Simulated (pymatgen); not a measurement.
# Diffraction lines of Ca₂InN

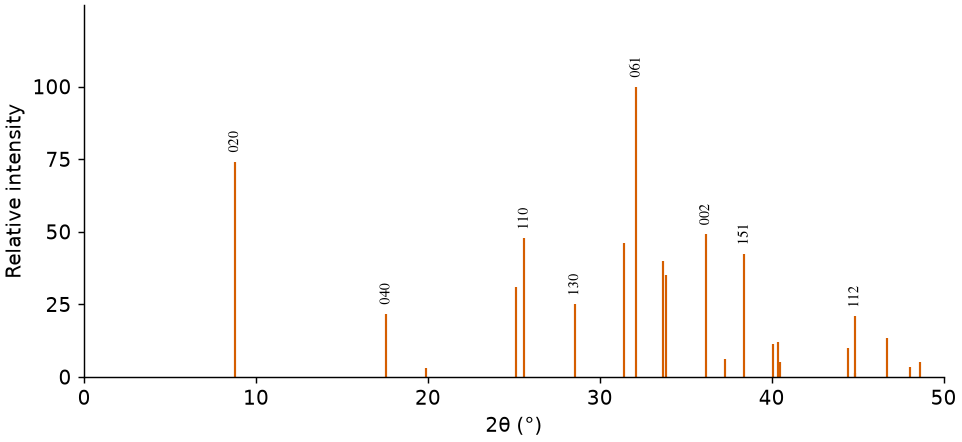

Ca₂InN, orthorhombic, space group Cmcm (No. 63); a = 3.532 Å, b = 20.204 Å and c = 4.969 Å. The X-ray powder pattern was calculated from the crystal structure from 0° to 50° for Cu Kα radiation (1.5418 Å) (kinematic theory, neutral, spherical atoms, the atoms at rest). Lines under 0.5 % of the strongest are left out.

The highest line, (061), stands at 2θ = 32.11° (d = 2.788 Å). The next strongest, (020) at 8.75°, reaches 74 % of it. h + k is even for every line, because the cell is C-centred. Towards low angles the pattern ends with (020) at 8.75°, from planes 10.102 Å apart.

The run (pymatgen, X-ray powder pattern, Ca2InN) took 1.2 s on 1 thread of Arm Neoverse V2, shared host.
